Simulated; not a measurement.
**Molecular dynamics of C4H11Ga (part 1 of 4)**

C4H11Ga, computed with RKS PBE/def2-SVP.

The geometry comes from this level: PBE0-D4/def2-TZVP. Figures and captions count atoms from 1; the log counts them from 0 in places.

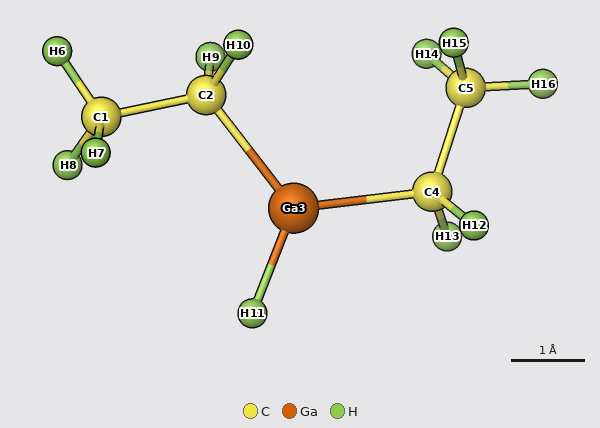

*The input geometry (ball-and-stick view, seen at a tilt; atoms are numbered from 1 in the order of the input). Sticks mark near contacts.*

**Input**
```yaml
crystal:
  periodic: [false, false, false]
  atoms:
    - {symbol: C, position_ang: [-0.629046, 0.279147, 2.704029]}
    - {symbol: C, position_ang: [0.108329, 0.089817, 1.383979]}
    - {symbol: Ga, position_ang: [-1.009928, 0.129885, -0.249989]}
    - {symbol: C, position_ang: [-0.202730, -0.120257, -2.040368]}
    - {symbol: C, position_ang: [1.305112, -0.342308, -2.063876]}
    - {symbol: H, position_ang: [0.048730, 0.248588, 3.563264]}
    - {symbol: H, position_ang: [-1.383622, -0.496740, 2.858910]}
    - {symbol: H, position_ang: [-1.153480, 1.237844, 2.738770]}
    - {symbol: H, position_ang: [0.885207, 0.855008, 1.260476]}
    - {symbol: H, position_ang: [0.655662, -0.861159, 1.377830]}
    - {symbol: H, position_ang: [-2.569720, 0.365687, -0.127374]}
    - {symbol: H, position_ang: [-0.725940, -0.958360, -2.516933]}
    - {symbol: H, position_ang: [-0.475709, 0.754220, -2.643764]}
    - {symbol: H, position_ang: [1.844999, 0.500755, -1.624191]}
    - {symbol: H, position_ang: [1.592182, -1.230973, -1.495157]}
    - {symbol: H, position_ang: [1.686954, -0.473852, -3.081306]}
basis:
  gaussian: {orbitals: def2-SVP}
hamiltonian: {xc: {name: PBE}}
md: {timestep: 2 fs, n_steps: 50, ensemble: nvt_nose_hoover, temperature: 700, initial_velocities: maxwell_boltzmann, seed: 923}
```

Run on 4 threads of Arm Neoverse V1, 23 GiB of memory available, shared host.

Launched with:
```bash
dft run in.yaml --threads 4 --pin off --events-out ev --progress --plain --max-ram 11315MiB
```

**What the program printed**
```
Functional definition: PBE
  name "PBE"
  cite "Perdew, Burke & Ernzerhof, Phys. Rev. Lett. 77, 3865 (1996) doi:10.1103/PhysRevLett.77.3865"
  parent pbe
  parameter kappa = 0.804
  parameter beta = 0.06672455060314922
  exchange = pbe_x(kappa = kappa, mu = beta*pi^2/3)
  correlation = pbe_c(beta = beta)
1625 factors; their error is unknown
mean field evaluation 1: about -56660.7859 eV, gradient 9.2e1 eV
mean field evaluation 2: about -56590.4093 eV, gradient 1.7e2 eV
mean field evaluation 4: about -56680.5344 eV, gradient 1.4e1 eV
mean field evaluation 8: about -56681.1034 eV, gradient 6.1e-2 eV
mean field evaluation 16: about -56681.0308 eV, gradient 3.1e-4 eV
mean field -56681.03079151 eV, -2082.9894618054 hartree, gradient 3.0e-5 eV, S^2 0.000000; 0 other end points of the search recorded, 0 dependent functions left out
the calculation of the forces begins
reference -56681.03083358 eV, -2082.9894633514 hartree; 33, 33 occupied and 110, 110 virtual orbitals, 1625 factors
md step     0: t =     0.00 fs  T =   700.0 K  F+E_penalty+E_count = -56681.03079151 eV  E_kin = 1.266748 eV  conserved = -56679.76404352 eV  (29 SCF iters)
these checks for a lower state are left out or cut short: starts, cluster_reference, orbital_swaps, neighbouring_geometries, increment
1625 factors; their error is unknown
mean field -56680.60214260 eV, -2082.9737092486 hartree, gradient 2.0e-5 eV, S^2 0.000000; 0 other end points of the search recorded, 0 dependent functions left out
the calculation of the forces begins
reference -56680.60218422 eV, -2082.9737107782 hartree; 33, 33 occupied and 110, 110 virtual orbitals, 1625 factors
md step     1: t =     2.00 fs  T =   515.4 K  F+E_penalty+E_count = -56680.60214260 eV  E_kin = 0.932664 eV  conserved = -56679.66950283 eV  (29 SCF iters)
[... from here on the SCF iterations and repeated set-up lines of each step are left out, up to the last step ...]
md step     2: t =     4.00 fs  T =   303.3 K  F+E_penalty+E_count = -56680.21205219 eV  E_kin = 0.548932 eV  conserved = -56679.66330767 eV  (28 SCF iters)
md step     3: t =     6.00 fs  T =   258.6 K  F+E_penalty+E_count = -56680.14067302 eV  E_kin = 0.467996 eV  conserved = -56679.67320069 eV  (29 SCF iters)
md step     4: t =     8.00 fs  T =   278.0 K  F+E_penalty+E_count = -56680.18086370 eV  E_kin = 0.503063 eV  conserved = -56679.67889308 eV  (29 SCF iters)
md step     5: t =    10.00 fs  T =   416.2 K  F+E_penalty+E_count = -56680.45519187 eV  E_kin = 0.753119 eV  conserved = -56679.70420518 eV  (29 SCF iters)
md step     6: t =    12.00 fs  T =   492.4 K  F+E_penalty+E_count = -56680.58311392 eV  E_kin = 0.891124 eV  conserved = -56679.69574822 eV  (29 SCF iters)
md step     7: t =    14.00 fs  T =   394.0 K  F+E_penalty+E_count = -56680.38533443 eV  E_kin = 0.713048 eV  conserved = -56679.67783453 eV  (29 SCF iters)
md step     8: t =    16.00 fs  T =   334.4 K  F+E_penalty+E_count = -56680.26373561 eV  E_kin = 0.605054 eV  conserved = -56679.66593045 eV  (28 SCF iters)
md step     9: t =    18.00 fs  T =   315.5 K  F+E_penalty+E_count = -56680.26704127 eV  E_kin = 0.570985 eV  conserved = -56679.70507341 eV  (28 SCF iters)
md step    10: t =    20.00 fs  T =   278.8 K  F+E_penalty+E_count = -56680.11203499 eV  E_kin = 0.504601 eV  conserved = -56679.61830983 eV  (29 SCF iters)
md step    11: t =    22.00 fs  T =   398.9 K  F+E_penalty+E_count = -56680.40392466 eV  E_kin = 0.721953 eV  conserved = -56679.69527190 eV  (29 SCF iters)
md step    12: t =    24.00 fs  T =   418.0 K  F+E_penalty+E_count = -56680.42427206 eV  E_kin = 0.756501 eV  conserved = -56679.68425866 eV  (29 SCF iters)
md step    13: t =    26.00 fs  T =   381.6 K  F+E_penalty+E_count = -56680.33543921 eV  E_kin = 0.690622 eV  conserved = -56679.66467196 eV  (29 SCF iters)
md step    14: t =    28.00 fs  T =   374.0 K  F+E_penalty+E_count = -56680.32988668 eV  E_kin = 0.676818 eV  conserved = -56679.67636818 eV  (29 SCF iters)
md step    15: t =    30.00 fs  T =   344.3 K  F+E_penalty+E_count = -56680.25648872 eV  E_kin = 0.623046 eV  conserved = -56679.66027337 eV  (29 SCF iters)
md step    16: t =    32.00 fs  T =   411.0 K  F+E_penalty+E_count = -56680.42037101 eV  E_kin = 0.743793 eV  conserved = -56679.70741600 eV  (28 SCF iters)
md step    17: t =    34.00 fs  T =   474.3 K  F+E_penalty+E_count = -56680.51735239 eV  E_kin = 0.858383 eV  conserved = -56679.69478978 eV  (29 SCF iters)
md step    18: t =    36.00 fs  T =   400.0 K  F+E_penalty+E_count = -56680.37226479 eV  E_kin = 0.723935 eV  conserved = -56679.68930553 eV  (29 SCF iters)
md step    19: t =    38.00 fs  T =   295.4 K  F+E_penalty+E_count = -56680.15247944 eV  E_kin = 0.534565 eV  conserved = -56679.66322256 eV  (30 SCF iters)
md step    20: t =    40.00 fs  T =   272.2 K  F+E_penalty+E_count = -56680.14031019 eV  E_kin = 0.492591 eV  conserved = -56679.69681665 eV  (31 SCF iters)
md step    21: t =    42.00 fs  T =   307.3 K  F+E_penalty+E_count = -56680.16153985 eV  E_kin = 0.556115 eV  conserved = -56679.65866648 eV  (28 SCF iters)
md step    22: t =    44.00 fs  T =   424.1 K  F+E_penalty+E_count = -56680.37037851 eV  E_kin = 0.767384 eV  conserved = -56679.66178344 eV  (29 SCF iters)
md step    23: t =    46.00 fs  T =   445.8 K  F+E_penalty+E_count = -56680.42727210 eV  E_kin = 0.806764 eV  conserved = -56679.68617009 eV  (28 SCF iters)
md step    24: t =    48.00 fs  T =   377.2 K  F+E_penalty+E_count = -56680.25200239 eV  E_kin = 0.682662 eV  conserved = -56679.64174979 eV  (29 SCF iters)
md step    25: t =    50.00 fs  T =   390.8 K  F+E_penalty+E_count = -56680.30349550 eV  E_kin = 0.707191 eV  conserved = -56679.67528260 eV  (29 SCF iters)
md step    26: t =    52.00 fs  T =   399.6 K  F+E_penalty+E_count = -56680.27469208 eV  E_kin = 0.723115 eV  conserved = -56679.63758644 eV  (29 SCF iters)
md step    27: t =    54.00 fs  T =   437.9 K  F+E_penalty+E_count = -56680.37200296 eV  E_kin = 0.792476 eV  conserved = -56679.67325952 eV  (28 SCF iters)
md step    28: t =    56.00 fs  T =   452.8 K  F+E_penalty+E_count = -56680.39992690 eV  E_kin = 0.819440 eV  conserved = -56679.68268839 eV  (29 SCF iters)
md step    29: t =    58.00 fs  T =   412.6 K  F+E_penalty+E_count = -56680.29001905 eV  E_kin = 0.746679 eV  conserved = -56679.65399853 eV  (29 SCF iters)
md step    30: t =    60.00 fs  T =   420.2 K  F+E_penalty+E_count = -56680.29898475 eV  E_kin = 0.760347 eV  conserved = -56679.65767671 eV  (29 SCF iters)
md step    31: t =    62.00 fs  T =   427.3 K  F+E_penalty+E_count = -56680.34657010 eV  E_kin = 0.773322 eV  conserved = -56679.70105046 eV  (29 SCF iters)
md step    32: t =    64.00 fs  T =   303.4 K  F+E_penalty+E_count = -56680.05499487 eV  E_kin = 0.549013 eV  conserved = -56679.64153605 eV  (28 SCF iters)
md step    33: t =    66.00 fs  T =   351.8 K  F+E_penalty+E_count = -56680.13991153 eV  E_kin = 0.636594 eV  conserved = -56679.64606085 eV  (29 SCF iters)
md step    34: t =    68.00 fs  T =   446.0 K  F+E_penalty+E_count = -56680.32525262 eV  E_kin = 0.807022 eV  conserved = -56679.66997103 eV  (29 SCF iters)
md step    35: t =    70.00 fs  T =   452.4 K  F+E_penalty+E_count = -56680.28436007 eV  E_kin = 0.818713 eV  conserved = -56679.62770427 eV  (29 SCF iters)
md step    36: t =    72.00 fs  T =   550.2 K  F+E_penalty+E_count = -56680.50395128 eV  E_kin = 0.995620 eV  conserved = -56679.68206379 eV  (29 SCF iters)
md step    37: t =    74.00 fs  T =   470.1 K  F+E_penalty+E_count = -56680.32096260 eV  E_kin = 0.850753 eV  conserved = -56679.65590491 eV  (29 SCF iters)
md step    38: t =    76.00 fs  T =   370.9 K  F+E_penalty+E_count = -56680.08299627 eV  E_kin = 0.671137 eV  conserved = -56679.60751650 eV  (28 SCF iters)
md step    39: t =    78.00 fs  T =   475.9 K  F+E_penalty+E_count = -56680.34476037 eV  E_kin = 0.861135 eV  conserved = -56679.68946172 eV  (28 SCF iters)
md step    40: t =    80.00 fs  T =   450.8 K  F+E_penalty+E_count = -56680.22937692 eV  E_kin = 0.815871 eV  conserved = -56679.63056473 eV  (29 SCF iters)
md step    41: t =    82.00 fs  T =   501.9 K  F+E_penalty+E_count = -56680.32413995 eV  E_kin = 0.908292 eV  conserved = -56679.64450759 eV  (29 SCF iters)
md step    42: t =    84.00 fs  T =   542.6 K  F+E_penalty+E_count = -56680.42717281 eV  E_kin = 0.981836 eV  conserved = -56679.68671660 eV  (31 SCF iters)
md step    43: t =    86.00 fs  T =   437.6 K  F+E_penalty+E_count = -56680.17128470 eV  E_kin = 0.791818 eV  conserved = -56679.63274807 eV  (29 SCF iters)
md step    44: t =    88.00 fs  T =   438.1 K  F+E_penalty+E_count = -56680.19688460 eV  E_kin = 0.792833 eV  conserved = -56679.66797310 eV  (29 SCF iters)
md step    45: t =    90.00 fs  T =   374.8 K  F+E_penalty+E_count = -56680.04531202 eV  E_kin = 0.678310 eV  conserved = -56679.64081332 eV  (29 SCF iters)
md step    46: t =    92.00 fs  T =   347.1 K  F+E_penalty+E_count = -56679.95904035 eV  E_kin = 0.628052 eV  conserved = -56679.61360954 eV  (29 SCF iters)
md step    47: t =    94.00 fs  T =   488.4 K  F+E_penalty+E_count = -56680.26703723 eV  E_kin = 0.883792 eV  conserved = -56679.67607756 eV  (29 SCF iters)
md step    48: t =    96.00 fs  T =   534.0 K  F+E_penalty+E_count = -56680.29320297 eV  E_kin = 0.966347 eV  conserved = -56679.63208222 eV  (29 SCF iters)
md step    49: t =    98.00 fs  T =   577.9 K  F+E_penalty+E_count = -56680.37898613 eV  E_kin = 1.045756 eV  conserved = -56679.65173078 eV  (29 SCF iters)
these checks for a lower state are left out or cut short: starts, cluster_reference, orbital_swaps, neighbouring_geometries, increment
1625 factors; their error is unknown
mean field -56680.22830921 eV, -2082.9599711249 hartree, gradient 2.1e-5 eV, S^2 0.000000; 0 other end points of the search recorded, 0 dependent functions left out
the calculation of the forces begins
reference -56680.22835199 eV, -2082.9599726971 hartree; 33, 33 occupied and 110, 110 virtual orbitals, 1625 factors
1625 factors; their error is unknown
mean field evaluation 416: about -56679.5873 eV, gradient 1.4e1 eV
mean field -56680.22830921 eV, -2082.9599711249 hartree, gradient 2.4e-5 eV, S^2 0.000000; 1 other end points of the search recorded, 0 dependent functions left out
the calculation of the forces begins
reference -56680.22835199 eV, -2082.9599726971 hartree; 33, 33 occupied and 110, 110 virtual orbitals, 1625 factors
md step    50: t =   100.00 fs  T =   504.8 K  F+E_penalty+E_count = -56680.22830921 eV  E_kin = 0.913583 eV  conserved = -56679.64591507 eV  (30 SCF iters)
```

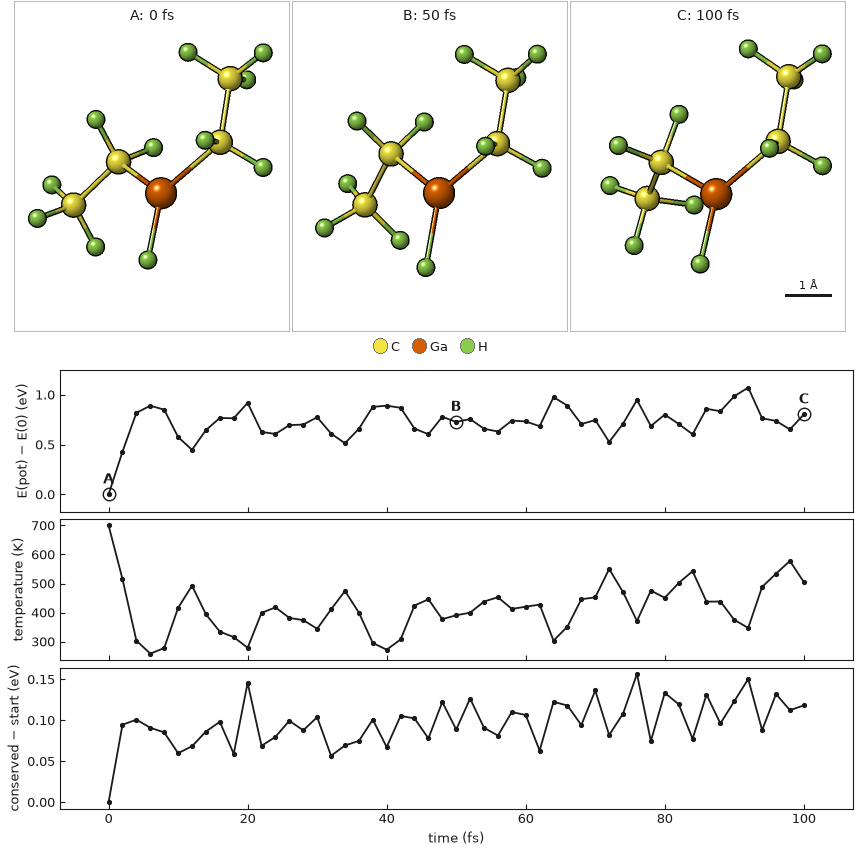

*Frames of the molecular dynamics (ball-and-stick, seen at a tilt) above the curves, on which the letters mark them.*

The trajectory kept here has 51 frames over 100 fs. The temperature starts at 700 K, ranges from 259 to 700 K and averages 445 K over the second half. The potential energy ends 0.802 eV above its first value. The conserved quantity stays within 0.16 eV. After an unweighted best fit of the last frame on the first, the root-mean-square displacement is 0.60 Å, and H9 has moved furthest (1.04 Å).

```
Total energy: -56680.22835199 eV, -2082.9599726971 hartree
Atom 0 at    -0.330493     0.632968     2.763554 Å, force    -0.558756     1.685472    -0.534059 eV/Å
Atom 1 at    -0.072486    -0.213779     1.514775 Å, force     1.222855    -2.576512    -0.776580 eV/Å
Atom 2 at    -1.072109     0.047451    -0.286838 Å, force    -0.711375    -0.196020     0.924382 eV/Å
Atom 3 at    -0.117586     0.003755    -2.043450 Å, force    -0.415964     0.846334    -0.149510 eV/Å
Atom 4 at     1.413761    -0.126256    -2.068080 Å, force    -1.045421    -0.246967     1.472569 eV/Å
Atom 5 at     0.053314     0.358516     3.795494 Å, force     0.361373    -0.059262    -0.981676 eV/Å
Atom 6 at    -1.430735     0.702759     2.926569 Å, force     0.003052     0.044162    -0.016805 eV/Å
Atom 7 at    -0.026509     1.732306     2.469767 Å, force    -0.259051    -1.559748     0.887372 eV/Å
Atom 8 at     1.034205    -0.268143     1.216030 Å, force    -0.760467     0.539950     0.335604 eV/Å
Atom 9 at    -0.198796    -1.409358     1.633043 Å, force    -0.306880     1.998440     0.182095 eV/Å
Atom 10 at    -2.783664     0.067366    -0.259835 Å, force     1.149787     0.073692    -0.051562 eV/Å
Atom 11 at    -0.736579    -0.696480    -2.672410 Å, force     0.599187     0.153725     0.056241 eV/Å
Atom 12 at    -0.311628     1.038714    -2.473103 Å, force    -0.305359    -0.615299     0.151314 eV/Å
Atom 13 at     1.821701     0.614569    -1.350192 Å, force     0.293772     0.823701    -0.904912 eV/Å
Atom 14 at     1.806493    -0.974667    -1.515672 Å, force    -0.048246    -1.367255    -0.043444 eV/Å
Atom 15 at     1.766412    -0.173234    -3.091290 Å, force     0.781491     0.455584    -0.551031 eV/Å
Dipole moment:     0.185148     0.015793    -0.078776 e Å
```

**Trajectory as extended XYZ (Å, eV, eV/Å), 49 of the 51 frames kept, from step=0 to step=50**
```
16
Properties=species:S:1:pos:R:3:forces:R:3 step=0 time_fs=0.0 energy=-56681.03079 temperature=700.0
C    -0.6290    0.2791    2.7040    0.1666  -0.0424  -0.2904
C     0.1083    0.0898    1.3840   -0.4136   0.0594   0.0509
Ga   -1.0099    0.1299   -0.2500   -0.0476   0.0054  -0.0294
C    -0.2027   -0.1203   -2.0404    0.2368  -0.0102   0.3323
C     1.3051   -0.3423   -2.0639   -0.3371   0.0493  -0.0076
H     0.0487    0.2486    3.5633    0.3210  -0.0110   0.4573
H    -1.3836   -0.4967    2.8589   -0.3877  -0.3804   0.1066
H    -1.1535    1.2378    2.7388   -0.2735   0.4792   0.0471
H     0.8852    0.8550    1.2605    0.3966   0.3670  -0.1005
H     0.6557   -0.8612    1.3778    0.2860  -0.4691  -0.0432
H    -2.5697    0.3657   -0.1274   -0.1703   0.0260   0.0173
H    -0.7259   -0.9584   -2.5169   -0.3022  -0.4015  -0.2326
H    -0.4757    0.7542   -2.6438   -0.1803   0.4325  -0.2938
H     1.8450    0.5008   -1.6242    0.3040   0.4176   0.2159
H     1.5922   -1.2310   -1.4952    0.1766  -0.4509   0.2803
H     1.6870   -0.4739   -3.0813    0.2247  -0.0709  -0.5102
16
Properties=species:S:1:pos:R:3:forces:R:3 step=1 time_fs=2.0 energy=-56680.60214 temperature=515.4
C    -0.6210    0.2840    2.6724   -0.1477  -0.6803   2.0202
C     0.0912    0.1025    1.3933    1.6635  -3.1195  -0.9582
Ga   -1.0128    0.1269   -0.2452    1.0580  -0.1256  -0.4339
C    -0.1992   -0.0998   -2.0545   -0.0052  -0.7346   0.5501
C     1.3059   -0.3409   -2.0631   -1.0194  -0.9928   0.5493
H     0.0791    0.2521    3.5698   -0.4706   0.1394  -0.5264
H    -1.3828   -0.5246    2.8776    0.2819   0.4910  -0.2083
H    -1.1361    1.2451    2.6878   -0.4245   0.5306   0.2331
H     0.9498    0.7553    1.2717    0.5248   0.9453  -0.1135
H     0.7187   -0.9431    1.4156   -1.3764   1.6820  -0.2003
H    -2.4943    0.4046   -0.1339   -1.2307   0.1794   0.1352
H    -0.6350   -1.0000   -2.5256   -0.5769  -0.0547  -0.0928
H    -0.5217    0.7524   -2.6761    0.0681   0.2263  -0.2123
H     1.8081    0.4361   -1.5591    1.2241   1.8389   0.4468
H     1.6290   -1.2099   -1.4490   -0.3488  -0.3125  -0.2292
H     1.6415   -0.4893   -3.0742    0.7797  -0.0129  -0.9597
16
Properties=species:S:1:pos:R:3:forces:R:3 step=2 time_fs=4.0 energy=-56680.21205 temperature=303.3
C    -0.6134    0.2866    2.6472   -0.9793   0.0726   3.4392
C     0.0795    0.1051    1.3995    3.7095  -3.2073  -2.0792
Ga   -1.0150    0.1239   -0.2406    1.4900  -0.1356  -0.7309
C    -0.1956   -0.0818   -2.0669   -0.5617  -1.3854   0.2075
C     1.3034   -0.3427   -2.0605    0.3622   0.1903   1.0091
H     0.0914    0.2609    3.5562   -0.6432   0.2224  -0.7314
H    -1.3713   -0.5337    2.8883    0.4117   0.7778  -0.3858
H    -1.1350    1.2726    2.6457   -0.1301  -0.1971   0.3601
H     1.0344    0.6918    1.2786   -0.6659   0.4920   0.0092
H     0.7290   -0.9607    1.4457   -1.6983   1.7798  -0.3324
H    -2.4659    0.4505   -0.1353   -1.5899   0.2610   0.1825
H    -0.5661   -1.0437   -2.5378   -0.6448   0.6797   0.2152
H    -0.5650    0.7592   -2.7165    0.4371  -0.3095   0.1607
H     1.8180    0.4419   -1.4769    0.4968   0.6539  -0.7450
H     1.6525   -1.2009   -1.4116   -0.7275  -0.1183  -0.6574
H     1.6259   -0.5053   -3.1038    0.7334   0.2237   0.0787
```

Timing: the run behind this (16 atoms in its input) needed 92 s (wall time) on 4 threads of Arm Neoverse V1. The machine was shared with other jobs. The program was a development build.
